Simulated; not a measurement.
Run report: Al₈Ru₈B, single-point calculation

The run: single-point calculation of Al₈Ru₈B (slab, 17 atoms in the cell). Method and program: DFT PBE, scalar-relativistic, plane waves, PAW, no spin polarisation.

The structure derives from an entry of the Crystallography Open Database. It belongs to a series of runs on one base structure; here: B at a hollow Al-Ru-Al site, density for the difference. Figures and captions count atoms from 1; the log counts them from 0 in places.

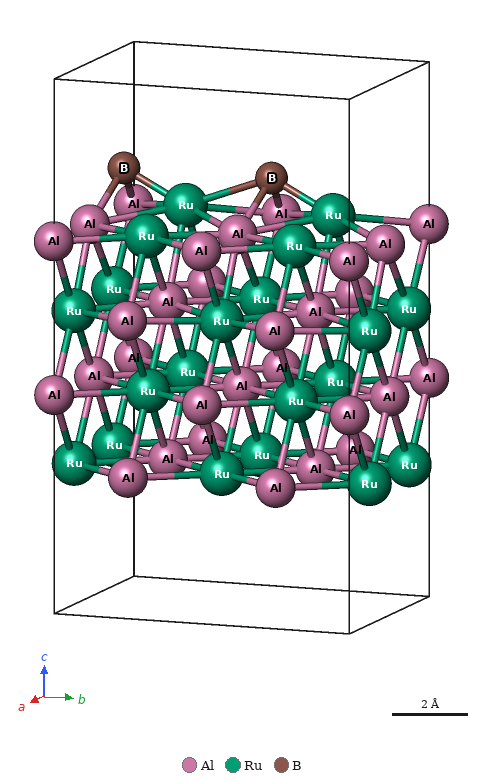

The structure as given in the input (ball-and-stick view of the 1 × 2 repeat of the cell, with the vacuum cut short, seen slightly off an axis). An atom can appear more than once, as a periodic image.

### Input file
```yaml
crystal:
  lattice:
    - [5.9832, 0.0, 0.0]
    - [0.0, 4.23076129, 0.0]
    - [0.0, 0.0, 25.166141805]
  atoms:
    - { symbol: Al, position: [0.0, 0.5, 0.3377553884] }
    - { symbol: Al, position: [0.5, 0.5, 0.3377553884] }
    - { symbol: Ru, position: [0.25, 0.0, 0.3377553884] }
    - { symbol: Ru, position: [0.75, 0.0, 0.3377553884] }
    - { symbol: Al, position: [0.0, 0.0, 0.4218119966] }
    - { symbol: Al, position: [0.5, 0.0, 0.4218119966] }
    - { symbol: Ru, position: [0.25, 0.5, 0.4218119966] }
    - { symbol: Ru, position: [0.75, 0.5, 0.4218119966] }
    - { symbol: Al, position: [0.0037594311, 0.4960432341, 0.5075574379] }
    - { symbol: Al, position: [0.4962405689, 0.4960432341, 0.5075574379] }
    - { symbol: Ru, position: [0.25, -0.0033479789, 0.5064974878] }
    - { symbol: Ru, position: [0.75, -0.0019810445, 0.5029241113] }
    - { symbol: Al, position: [-0.0233179482, -0.0153351461, 0.5869851861] }
    - { symbol: Al, position: [0.5233179482, -0.0153351461, 0.5869851861] }
    - { symbol: Ru, position: [0.25, 0.4843135138, 0.6018552065] }
    - { symbol: Ru, position: [0.75, 0.4898191767, 0.5889422784] }
    - { symbol: B, position: [0.25, 0.0670860569, 0.6377208808] }
basis:
  ecutwfc: 420.0
  fft_grid_basis: typed
kpoints:
  mp_grid: { grid: [5, 6, 1] }
hamiltonian:
  xc: pbe
  pseudopotentials: { kind: paw }
scf:
  occupations: { method: gaussian, width: 0.1 }
output:
  forces: true
  eigenvalues: true
  write_density: true
  volumetric_format: npy
  bader: true
efield:
  axis: 3
  dipole_correction: true
  ramp_width: 0.04
checkpoint:
  read: start.run
  write: ck
  compress: false
  write_wavefunctions: false
  write_every: 100000
```

Machine: 4 threads of Arm Neoverse V2, 24 GiB of memory available, shared host.

Launched with:
```bash
dft run input.yaml --threads 4 --pin off --max-ram 8847MiB --backend cpu --events-out ev --progress --plain --runs-dir out
```

### What the program printed
```
Warning: checkpoint.read: spin treatment differs: saved collinear, current unpolarized; the saved charge density seeds this run and the saved magnetisation is not carried: this deck is unpolarised; the saved density holds an absolute magnetisation of 1.6e-4 μB; saved orbitals and DFT+U occupations are not carried; the saved PAW projector densities are carried summed over spin
Engine: dft, aarch64-unknown-linux-gnu
Pseudopotentials: kind: paw
Pseudopotential: Al, paw, valence charge 3, recommended cutoff 420 eV (normal), Al.paw
Pseudopotential: Ru, paw, valence charge 16, recommended cutoff 420 eV (normal), Ru.paw
Pseudopotential: B, paw, valence charge 3, recommended cutoff 420 eV (normal), B.paw
Functional definition: PBE
  parameter kappa = 0.804
  parameter beta = 0.06672455060314922
  exchange = pbe_x(kappa = kappa, mu = beta*pi^2/3)
  correlation = pbe_c(beta = beta)
Crystal: 17 atoms, lattice volume = 637.043 Å³
Basis set: ecut = 420 eV, 12425 PW (Γ), exchange–correlation on 80×60×360 points (8 copies of the dense FFT grid, shifted against one another)
Bands: 95, of which v1, the nominal top of the filled ones, is band 78 counted from 1 (77 counted from 0)
Symmetry: 2 space group operations
Space group: Pm (ITA 6), of the structure as read, at distance tolerance 8.6e-5 Å
k-points: 12 of 30 (time reversal used)
Non-local potential: Al, projectors of the file, l = 0: 2, l = 1: 2, l = 2: 1
Non-local potential: Ru, projectors of the file, l = 0: 3, l = 1: 2, l = 2: 2, l = 3: 1
Non-local potential: B, projectors of the file, l = 0: 2, l = 1: 2, l = 2: 1
PAW form: soft (Blöchl's): semilocal exchange-correlation on the pseudo side does not see the compensation charge
PAW one-centre angular grid: Al, 110 points (default); XC on 64 Gauss nodes
PAW one-centre angular grid: Ru, 590 points (default); XC on 64 Gauss nodes
PAW one-centre angular grid: B, 110 points (default); XC on 64 Gauss nodes
Initial density: read from a saved state, or passed on in memory by an earlier SCF of this step, an earlier step, the calling program or the single point that the run made first
Initial wavefunctions: pseudopotential atomic-orbital guess
Functional: x = pbe(κ = 0.804, μ = 0.2195149727645171), c = pbe(β = 0.06672455060314922)
iter 1 solved again at ethr=1.02e-6 eV; its pass at ethr=3.10e-3 eV (dr2=1.58e-3 eV) is discarded
SCF iter   1: F=—  HF=-51487.546016 eV  |F-HF|=—  |Δ(HF+E_count)|=         —  Δρ=2.65e-6  dr2=6.24e-8  ethr=1.02e-6  p=-0.097 e·Å  D=-2.75e-2 V/Å  ΔV_dip=0.69 eV  dr2_dipole=9.21e-9  V_vac-E_F(+/−)=5.42/4.73 eV  ⟨swp⟩=4.0  Hψ=8985  notcnv=0
efield: sawtooth ramp at fractional position 0.9800 (handed on by an earlier solve), width 0.0400; the density the first Hamiltonian is built on has a dipole p = -0.097 e·Å; the dipole correction subtracts the counter field D = -2.75e-2 V/Å, which shifts the + side's vacuum level by +0.69 eV against the − side's; the planar-averaged density in the ramp window peaks in size at 1.6e-6 e/Å³
eigensolver tolerance schedule: the retry pair's looser diagonalisation over-reported the residual by 25301.29 of it (diagonalisation noise at an unbounded share of the residual, at the tolerance the schedule requests for it); recorded, not acted on — ethr = c·dr2/N_el stays at c = 1.0e-1
preconditioner: auto → LDOS  [metal: Δε(μ)=0.020 eV  Ē_g=5.226 eV  σ=0.100 eV  W_gap=0.11  n_scr=114 (ndim 8)  ℏωp=14.0 eV  f_vac=0.576  D(μ)=15.57/eV (n_scr^D=106)  β→1.0]
SCF iter   2: F=—  HF=-51487.545680 eV  |F-HF|=—  |Δ(HF+E_count)|=   3.37e-4  Δρ=3.30e-6  dr2=1.17e-7  ethr=4.03e-11  p=-0.097 e·Å  D=-2.75e-2 V/Å  ΔV_dip=0.69 eV  dr2_dipole=1.19e-8  V_vac-E_F(+/−)=5.42/4.73 eV  ⟨swp⟩=17.4  Hψ=7506  notcnv=0
SCF iter   3: F=-51487.545680 eV  HF=-51487.545680 eV  |F-HF|=9.31e-9  |Δ(HF+E_count)|=   1.58e-9  Δρ=1.46e-6  dr2=1.76e-8  ethr=4.03e-11  p=-0.097 e·Å  D=-2.75e-2 V/Å  ΔV_dip=0.69 eV  dr2_dipole=3.16e-9  V_vac-E_F(+/−)=5.42/4.73 eV  ⟨swp⟩=3.5  Hψ=3896  notcnv=0
SCF 1 converged in 3 iterations: F = -51487.545680 eV  dr2 = 1.76e-8
  greatest PAW one-centre occupation: 0.999 electrons in one spin orbital (limit 2), on the Ru atom at site 15 (counted from 0), in its partial waves of l = 0
SCF converged after 3 iterations
Free energy (F): -51487.545680 eV
Harris-Foulkes:  -51487.545680 eV  (|F-HF|=9.31e-9)
Internal energy: -51487.467852 eV  (E = F + TS)
E sigma→0 (E₀):  -51487.506766 eV
Entropy (-TS):   -0.077828 eV (-4.578 meV/atom)
Fermi energy:    2.281800 eV
Dipole field:    D = -0.027545 V/Å  (p = -0.096974 e·Å, saw-weighted, corrected)
Work function:   Φ+ = 5.4199 eV   Φ− = 4.7267 eV
Levels:          The Fermi level and band energies are counted from a zero that moves with the ramp; work functions are not
--- Per-component energies (eV) ---
  E_band       = -3055.362082
  E_kinetic    = 4371.106956
  E_local      = -170752.430511  (includes V_loc(G=0)·N_el)
  E_nonlocal   = 2854.476645
  E_hartree    = 82239.505108
  E_xc         = -1876.322670
  E_vxc        = -2185.271907  (∫ρ·V_xc dr)
  E_paw        = -31512.865454  (= ΣΔE_a)
  E_vpaw       = -1818.830858  (= ΣTr[D̂ρ^β])
  E_aug_tail   = -0.001420  (compensation charges beyond the density's cutoff)
  E_efield     = 0.001336  (sawtooth field / dipole correction)
  E_vefield    = -3.430457  (∫n·V_field dr)
  E_ewald      = 63189.062159
  E_smearing   = -0.077828  (= −TS)
  E_closure    = -0.000000  (closes the sum)
  Σ components = -51487.545680   (vs F -51487.545680, Δ=0.00e0)
--- Forces (eV/Å), atoms counted from 1 ---
  atom   1  Al     0.01473556    -0.00264549     0.00488156
  atom   2  Al    -0.01473556    -0.00264549     0.00488156
  atom   3  Ru    -0.00000000     0.01023179    -0.09525928
  atom   4  Ru    -0.00000000    -0.00200538    -0.08025457
  atom   5  Al     0.16233478    -0.01890782    -0.17090592
  atom   6  Al    -0.16233478    -0.01890782    -0.17090592
  atom   7  Ru     0.00000000     0.03659747     0.28126618
  atom   8  Ru     0.00000000     0.00262695     0.21871615
  atom   9  Al     0.00144058     0.00058291     0.00332851
  atom  10  Al    -0.00144058     0.00058291     0.00332851
  atom  11  Ru     0.00000000    -0.00307833    -0.00973771
  atom  12  Ru     0.00000000    -0.00247948     0.01428723
  atom  13  Al     0.00242495     0.00042680     0.00380810
  atom  14  Al    -0.00242495     0.00042680     0.00380810
  atom  15  Ru     0.00000000     0.00199595     0.00888702
  atom  16  Ru     0.00000000    -0.00122903    -0.01204191
  atom  17  B      0.00000000    -0.00154810    -0.00800817
  max |Σ_I F_I| component: 7.94e-5 eV/Å
--- Band table (eV; the first three rows and the last of 12) ---
  k-point 0: bands = ["-69.9193", "-69.5766", "-69.5526", "-69.5278", "-69.4389", "-69.4234", "-69.4044", "-69.2926", "-40.1539", "-39.8671", "-39.7896", "-39.7183", "-39.6889", "-39.6801", "-39.6790", "-39.6185", "-39.6001", "-39.5957", "-39.5794", "-39.5694", "-39.5100", "-39.4856", "-39.4715", "-39.4592", "-39.4536", "-39.4268", "-39.4081", "-39.4055", "-39.3956", "-39.3853", "-39.3462", "-39.3100", "-7.1543", "-6.3166", "-5.0334", "-3.8140", "-3.4264", "-3.2449", "-3.1468", "-2.7319", "-2.6993", "-2.0981", "-1.9986", "-1.6209", "-1.4116", "-1.2453", "-1.2345", "-1.1200", "-0.9853", "-0.8679", "-0.6979", "-0.5996", "-0.3620", "-0.3544", "-0.0893", "0.0656", "0.1707", "0.3139", "0.4369", "0.6322", "0.9634", "1.0835", "1.1405", "1.2258", "1.2884", "1.3586", "1.5120", "1.5296", "1.6121", "1.8546", "1.9098", "1.9518", "2.0653", "2.0785", "2.2957", "2.3712", "2.4055", "2.4510", "2.5591", "3.0700", "3.1419", "4.2086", "4.3438", "4.3619", "4.4168", "4.5974", "4.9627", "5.5450", "5.7516", "5.9885", "6.2046", "6.3308", "6.4411", "6.6512", "7.2922"]
  k-point 1: bands = ["-69.9193", "-69.5755", "-69.5535", "-69.5275", "-69.4391", "-69.4235", "-69.4045", "-69.2926", "-40.1549", "-39.8669", "-39.7898", "-39.7166", "-39.6993", "-39.6810", "-39.6763", "-39.6226", "-39.6002", "-39.5972", "-39.5825", "-39.5657", "-39.5095", "-39.4851", "-39.4694", "-39.4583", "-39.4539", "-39.4264", "-39.4072", "-39.4058", "-39.3956", "-39.3837", "-39.3454", "-39.3101", "-6.8995", "-6.0756", "-4.8158", "-3.6281", "-3.3339", "-3.2645", "-3.2161", "-2.8381", "-2.5161", "-2.3294", "-1.7779", "-1.6384", "-1.6103", "-1.4296", "-1.3263", "-1.1592", "-1.0094", "-0.8584", "-0.7091", "-0.6011", "-0.2810", "-0.0568", "-0.0109", "0.2786", "0.3824", "0.3967", "0.6263", "0.7143", "0.8163", "0.9061", "0.9549", "1.1197", "1.1741", "1.2078", "1.3184", "1.4906", "1.6097", "1.7568", "1.8742", "1.8972", "1.9959", "2.0833", "2.1566", "2.3594", "2.4234", "2.4707", "2.5400", "2.7076", "3.3013", "3.6577", "4.1515", "4.2289", "4.4896", "4.5281", "4.6570", "4.8613", "5.2859", "5.7066", "5.9194", "6.2239", "6.2759", "6.8670", "6.9979"]
  k-point 2: bands = ["-69.9193", "-69.5730", "-69.5556", "-69.5270", "-69.4393", "-69.4236", "-69.4048", "-69.2926", "-40.1569", "-39.8665", "-39.7902", "-39.7130", "-39.7128", "-39.6831", "-39.6772", "-39.6307", "-39.6008", "-39.6004", "-39.5885", "-39.5577", "-39.5084", "-39.4830", "-39.4680", "-39.4570", "-39.4546", "-39.4248", "-39.4062", "-39.4051", "-39.3957", "-39.3807", "-39.3439", "-39.3103", "-6.1900", "-5.4223", "-4.2664", "-3.6668", "-3.5108", "-3.4340", "-3.1026", "-2.7898", "-2.7131", "-2.5419", "-2.0745", "-1.6665", "-1.4203", "-1.2549", "-1.1716", "-1.1226", "-0.8951", "-0.5786", "-0.4989", "-0.2972", "-0.2833", "-0.0360", "0.0591", "0.0867", "0.2228", "0.2948", "0.5674", "0.7304", "0.7903", "0.8705", "0.9690", "0.9857", "1.0954", "1.2217", "1.3171", "1.4546", "1.4698", "1.5043", "1.6295", "1.6748", "1.7370", "1.8803", "2.1452", "2.2309", "2.3445", "2.4493", "2.5742", "2.7274", "2.7578", "3.2766", "3.4995", "3.7677", "3.8624", "4.3297", "4.3717", "4.5328", "4.6456", "4.8943", "5.1737", "6.1099", "6.2540", "6.7610", "7.1746"]
  k-point 11: bands = ["-69.9192", "-69.5703", "-69.5565", "-69.5279", "-69.4399", "-69.4205", "-69.4081", "-69.2927", "-40.1578", "-39.8512", "-39.7905", "-39.7172", "-39.6772", "-39.6447", "-39.6372", "-39.6323", "-39.6039", "-39.5908", "-39.5752", "-39.5532", "-39.5340", "-39.5066", "-39.4823", "-39.4741", "-39.4689", "-39.4545", "-39.4260", "-39.4116", "-39.3994", "-39.3838", "-39.3432", "-39.3104", "-5.2545", "-4.3120", "-4.2660", "-3.8778", "-3.8437", "-3.6120", "-3.4386", "-3.2392", "-2.7239", "-1.9643", "-1.7934", "-1.5058", "-1.4383", "-0.9113", "-0.7396", "-0.5574", "-0.5037", "-0.4692", "-0.3238", "-0.1251", "-0.1063", "-0.0155", "0.0377", "0.0968", "0.3550", "0.3682", "0.4377", "0.4919", "0.5474", "0.5755", "0.7918", "0.8016", "0.8620", "0.9307", "0.9750", "1.0183", "1.0490", "1.1274", "1.3178", "1.3541", "1.3781", "1.4477", "1.4927", "1.4965", "1.6006", "1.6536", "1.8512", "1.9293", "2.4786", "3.4423", "3.4998", "3.5713", "3.6910", "3.9433", "4.4967", "5.0087", "5.1892", "5.5154", "6.0864", "6.7825", "6.8606", "7.3706", "7.7175"]
--- Bader charges: 17 sites ---
  site symbol  charge [e]  shift [e]
     0     Al      1.5291     0.0013
     1     Al      1.5291     0.0013
     2     Ru     -1.6326     0.0014
     3     Ru     -1.6298     0.0014
     4     Al      1.9599     0.0000
     5     Al      1.9600     0.0000
     6     Ru     -1.8170     0.0001
     7     Ru     -1.7478     0.0001
     8     Al      1.9165     0.0004
     9     Al      1.9165     0.0004
    10     Ru     -2.0431     0.0002
    11     Ru     -1.9902     0.0003
    12     Al      1.8260     0.0005
    13     Al      1.8260     0.0005
    14     Ru     -0.7356     0.0008
    15     Ru     -1.9486     0.0007
    16      B     -0.9186     0.0030
  estimated error of the sums over rays = 9.7e-4 e
```

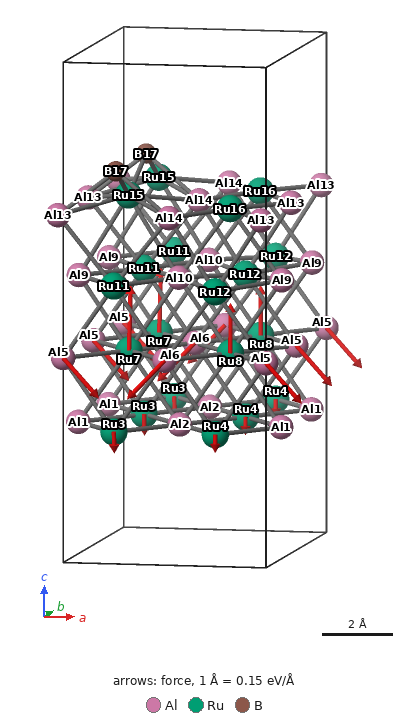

Forces on the atoms as red arrows (ball-and-stick view of the 1 × 2 repeat of the cell, with the vacuum cut short, seen slightly off an axis; atoms are numbered from 1 in the order of the input); the smallest are left out. The largest act on Ru7 (0.28 eV/Å); Al5, Al6 (0.24 eV/Å); Ru8 (0.22 eV/Å); Ru3 (0.10 eV/Å). The geometry is not a stationary point of this energy.

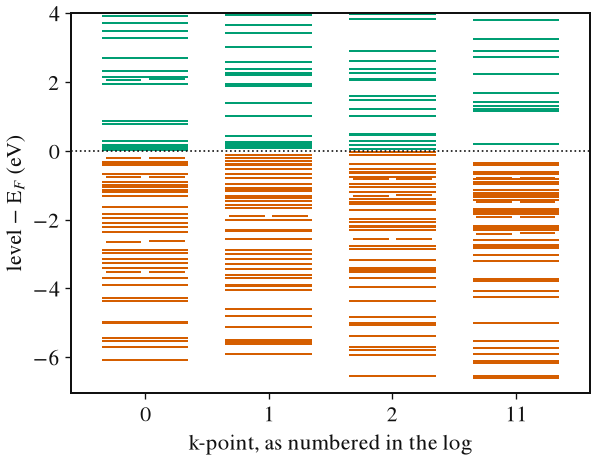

Kohn–Sham levels near the Fermi level (dotted) at the few k-points that the log prints; levels within 0.02 eV of each other stand side by side. The system is metallic on the full mesh.

### Results in brief

- outcome: converged
- electrons treated: 155
- free energy: −51487.5457 eV
- work function, top face: 5.42 eV
- work function, bottom face: 4.73 eV
- Fermi energy: 2.282 eV
- gap on the k-point mesh: none (metallic)
- work function (upper face): 5.42 eV
- largest force (length of the vector): 0.284 eV/Å
- wall time: 59 s (CPU time 3.9 min)
- peak memory: 1.6 GiB
